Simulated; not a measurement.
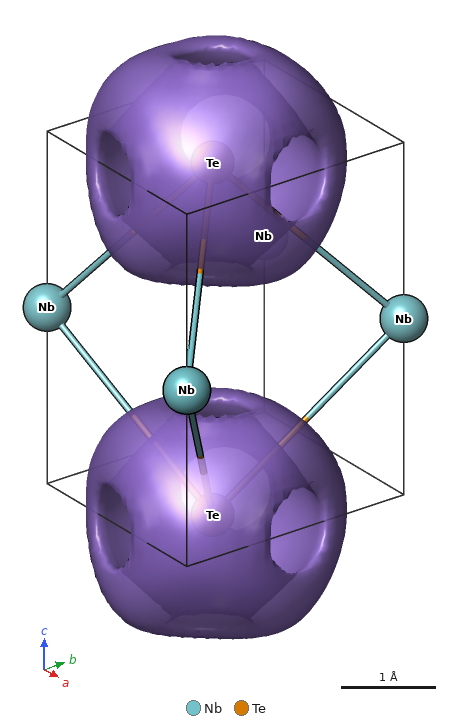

Figure. NbTe. Isosurface of the ELF at 0.55 (purple), seen slightly off an axis. Core shells and regions of very low density are left out. Sticks mark near contacts.

Space group P-6m2; a structure from a database of computed crystals, not necessarily the ambient phase; changed on purpose from its base cell (strained and moved within the space group); computed pressure about −15 GPa in this cell; computed without spin polarisation.

All numbers below come from DFT PBEsol, scalar-relativistic, plane waves, PAW.

Core electrons are frozen (PAW), and the valence fields are smoothed inside the atomic spheres.

Where are the electrons localised?

Answer. At this value the surface marks out one region wrapped around Te (its valence shell), counted in one cell of 2 atoms. Any copies at cell faces, edges or corners count once. Profiles from the grid: Nb–Te (2.94 Å): the ELF peaks at about 0.65 in the valence shell of Te, 1.3 Å from its nucleus, and is about 0.45 at the midpoint.

Time and hardware: the PBEsol single point behind this (2 atoms in its input) took 48 s (wall time) on one thread (processor not recorded). Command: `dft run input.yaml --threads 1 --pin off --max-ram 1331MiB --backend cpu --events-out ev --progress --plain --runs-dir out`. The program was a development build.
